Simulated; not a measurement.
# Neighbours in CaH₂O₂, shell by shell

Portlandite (CaH₂O₂) in the trigonal space group P3̄m1, with a = 3.557 Å and c = 4.758 Å. Cell and atoms were relaxed with PBEsol.

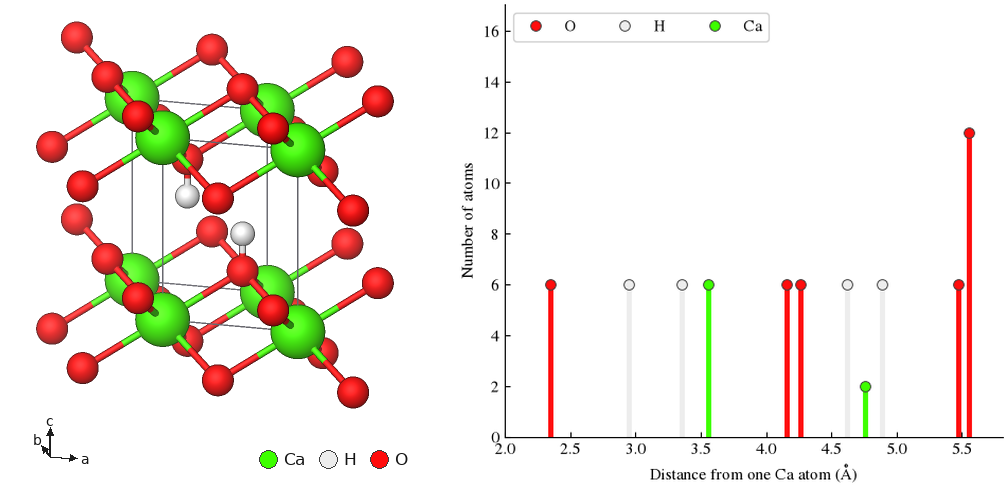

Counting outward from one Ca, the atoms come in shells: 6 O at 2.35 Å, 6 H at 2.95 Å, 6 H at 3.35 Å and 6 Ca at 3.56 Å. A pair distribution function has its peaks at these distances, each broadened by the atoms' motion. The nearest other Ca atoms lie 3.56 Å away, 1.51 times as far as the first shell.

| distance (Å) | element | atoms |
| --- | --- | --- |
| 2.349 | O | 6 |
| 2.945 | H | 6 |
| 3.350 | H | 6 |
| 3.557 | Ca | 6 |
| 4.161 | O | 6 |
| 4.263 | O | 6 |
| 4.618 | H | 6 |
| 4.758 | Ca | 2 |
| 4.887 | H | 6 |
| 5.474 | O | 6 |
| 5.552 | O | 12 |

Measured cost: 9.1 s on 4 threads of Arm Neoverse V1, shared host (cell relaxation, PBEsol, CaH2O2, 5 atoms, k-mesh 6×6×4, cutoff 1142.9 eV).
